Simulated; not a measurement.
# Magnetic state of EuSnP from several starts, part 2 of 2

Aim: find out whether EuSnP carries moments, and which collinear order costs least.

Plane-wave spin-polarised DFT; first run at PBEsol with U = 6 eV on Eu f; each input names its own settings.

So far, largest site moment (μB): step 2 (run 1 (ferro ++)) 6.84; step 3 (start 2: antiferro +−) 6.84.

## (4) Start 3: antiferro q=(0,1/2,0) +−+− (continued)

Level of this step: PBEsol with U = 6 eV on Eu f; plane-wave spin-polarised DFT, collinear, default PAW files, self-consistent single point.

Site moment by atom:

| atom | site moment (μB) |
| --- | --- |
| Eu1 | 6.85 |
| Eu2 | -6.85 |
| Eu3 | 6.85 |
| Eu4 | -6.85 |
| Sn5 | -0.01 |
| Sn6 | 0.01 |
| Sn7 | -0.01 |
| Sn8 | 0.01 |
| P9 | -0.01 |
| P10 | 0.01 |
| P11 | -0.01 |
| P12 | 0.01 |

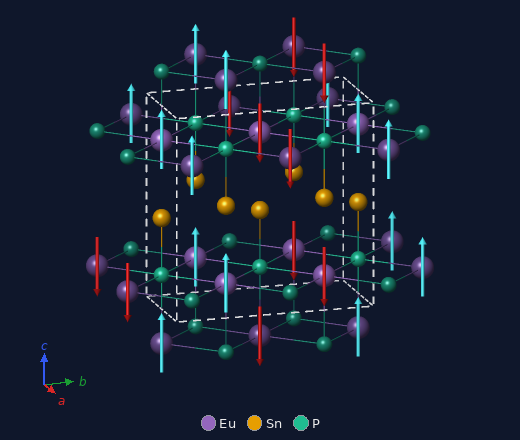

Site moment as arrows, the longest 6.85 μB. Up and down stand for the sign. Arrows give size and sign along the axis of quantisation, drawn up and down the page. The two directions have two colours. Some periodic images of atoms are drawn too.

The run ends antiferromagnetic, with moments up to 6.85 μB, 0.222 meV an atom above the first run in free energy.

## (5) Run 4 (antiferro q=(1/2,1/2,0) +−+−)

A self-consistent run from these starting moments shows which magnetic state they lead to.

This order needs a doubled cell of 12 atoms.

This run holds the same structure in another cell (a 4.278 → 8.557 Å, b 8.557 → 6.050 Å, γ 90.0 → 45.0°).

input.yaml reads:

```yaml
crystal:
  lattice:
    - [8.5566, 0.0, 0.0]
    - [4.2783, 4.2783, 0.0]
    - [0.0, 0.0, 8.762]
  atoms:
    - { symbol: Eu, position: [0.25, 0.0, 0.83066], spin: 7.0 }
    - { symbol: Eu, position: [0.75, 0.0, 0.83066], spin: -7.0 }
    - { symbol: Eu, position: [0.75, 0.5, 0.16934], spin: 7.0 }
    - { symbol: Eu, position: [0.25, 0.5, 0.16934], spin: -7.0 }
    - { symbol: Sn, position: [0.25, 0.0, 0.44808] }
    - { symbol: Sn, position: [0.75, 0.0, 0.44808] }
    - { symbol: Sn, position: [0.75, 0.5, 0.55192] }
    - { symbol: Sn, position: [0.25, 0.5, 0.55192] }
    - { symbol: P, position: [0.25, 0.0, 0.1681] }
    - { symbol: P, position: [0.75, 0.0, 0.1681] }
    - { symbol: P, position: [0.75, 0.5, 0.8319] }
    - { symbol: P, position: [0.25, 0.5, 0.8319] }
magnetization:
  spin_polarized: true
kpoints:
  mp_grid: { grid: [4, 8, 4] }
hamiltonian:
  xc: pbesol
  hubbard:
    sites: [{ species: Eu, l: f, u_eff: 6.0 }]
    projectors: ortho-atomic
scf:
  occupations: { method: fermi_dirac, width: 0.1 }
  lower_state_search: "off"
checkpoint:
  write: ground.run
  compress: false
  write_wavefunctions: false
  write_every: 100000
```

Launch:

```console
> dft run input.yaml --threads 4 --pin off --max-ram 8192MiB --backend cpu --events-out ev --progress --plain --runs-dir out
```

Numbers of over 12 decimals in the logs are rounded to 6 here.

Log:

```text
[...]
Crystal: 12 atoms, lattice volume = 320.757 Å³
Basis set: ecut = 420 eV, 6265 PW (Γ)
Bands: 104, of which v1, the nominal top of the filled ones, is band 72 counted from 1 (71 counted from 0)
Symmetry: 8 space group operations
[...]
k-points: 39 of 128
[...]
Starting moments: Σ|m| = 28 μB on 4 of 12 sites
[...]
Free energy (F): -61425.373090 eV
[...]
Internal energy: -61425.256822 eV  (E = F + TS)
E sigma→0 (E₀):  -61425.314956 eV
Entropy (-TS):   -0.116268 eV (-9.689 meV/atom)
Fermi energy:    9.683791 eV
[...]
Occupation matrices written to <dir>
[key lines of the parts left out:]
SCF converged after 17 iterations
Magnetization: 0.0000 μB (72.0000 up, 72.0000 down)
```

The job ended after 41 s (4 threads of Arm Neoverse V2, shared host; peak memory 2.6 GiB).

The run ends antiferromagnetic, with moments up to 6.84 μB, 1.84 meV an atom above the first run in free energy.

## (6) The states side by side

Lowest of the starts tried; no proof of the ground state. The states reached:

```
                 typed order        final state  order kept  energy over the lowest (meV an atom)  energy (meV a magnetic atom)  largest moment (μB)  net moment (μB a cell)  atoms
                    ferro ++      ferromagnetic         yes                                     0                             0                6.837                   13.88      6
  antiferro q=(0,1/2,0) +-+-  antiferromagnetic         yes                                 0.222                         0.667                6.846                       0     12
                antiferro +-  antiferromagnetic         yes                                 1.374                         4.123                6.837                       0      6
antiferro q=(1/2,1/2,0) +-+-  antiferromagnetic         yes                                 1.836                         5.507                6.838                       0     12
```

## (7) Do the couplings give these energies?

Couplings from a run on the lowest state (constrained moments), the nearest shells, then any above a tenth of the largest J:

| pair | distance (Å) | mean J (meV) | range within the shell (meV) |
| --- | --- | --- | --- |
| Eu–Eu | 4.24 | 0.658 | 0 |
| Eu–Eu | 4.28 | 0.515 | 0 |
| Eu–Eu | 6.05 | -0.441 | 0 |
| Eu–Eu | 6.54 | 0.0649 | 0 |
| Eu–Eu | 7.39 | -0.0194 | 0 |
| Eu–Eu | 8.56 | 0.00102 | 0 |
| Eu–Eu | 8.76 | -0.104 | 0 |
| Eu–Eu | 8.91 | -0.0307 | 0 |

With E = −Σ J e·e over ordered pairs, summed pair by pair out to 10.77 Å, the orders cost (meV a magnetic atom):

```
                 typed order  self-consistent  from the couplings
                    ferro ++              0.0                 0.0
  antiferro q=(0,1/2,0) +-+-              0.7                 1.1
                antiferro +-              4.1                 4.6
antiferro q=(1/2,1/2,0) +-+-              5.5                 6.1
```

## (8) What came out

* lowest state found: ferromagnetic (typed ferro ++)
* largest site moment in that state: 6.84 μB
* net moment a cell in that state: 13.9 μB
* next state: antiferromagnetic, 0.667 meV a magnetic atom higher

What this shows: Of the runs that finished, the ferromagnetic state from the start «ferro ++» lies lowest, with moments up to 6.84 μB, 0.67 meV a magnetic atom below the next, an antiferromagnetic state. The two lowest states lie so close that the mesh, the functional or spin–orbit coupling could swap them. The moments on Eu change by no more than 1 % between the orders, so they keep their size. A coupling run on the lowest state with moments reads a negative rotation (-1.7 meV a cell at q = (0.00, 0.20, 0.00) of its cell, a point of a coarse mesh), so another order, collinear or not, may lie lower; for orders in the ranking the self-consistent energies outweigh this reading. The couplings rank the orders as the self-consistent runs do; the largest miss is 0.636 meV, on an order at 5.51 meV. These are free energies at a smearing of 0.1 eV; extrapolated to zero width the step to the next state is 0.527 meV a magnetic atom.

**Limits.** Only free energies at a smearing of 0.1 eV are compared; with states at the Fermi level the differences shift at zero width. Only 4 distinct end states were reached, which is no proof of the ground state: further patterns and wavevectors are not in the ranking. The cell is a database entry; whether it is the phase that this substance takes at low temperature was not checked, so the results belong to this structure alone. The program's own search for lower states was off in the run that this rests on. The 4f shell is half filled, so it carries no orbital moment to first order.

[Logs and program files are shortened in this print: banners, set-up blocks, solver, clock and traceback lines can be left out without a mark of their own.]

[Logs are printed without paths, hosts, clocks, repeated set-up lines and the standing remarks that a program may print on its own settings, such as how far it seeks lower states.]

[Hosts, paths, dates, database ids (printed as entryN), source tags and the programs' standing remarks are cut or masked in the printed files.]

[Where a cell is said to come from a database of computed structures, the database is the Materials Project.]
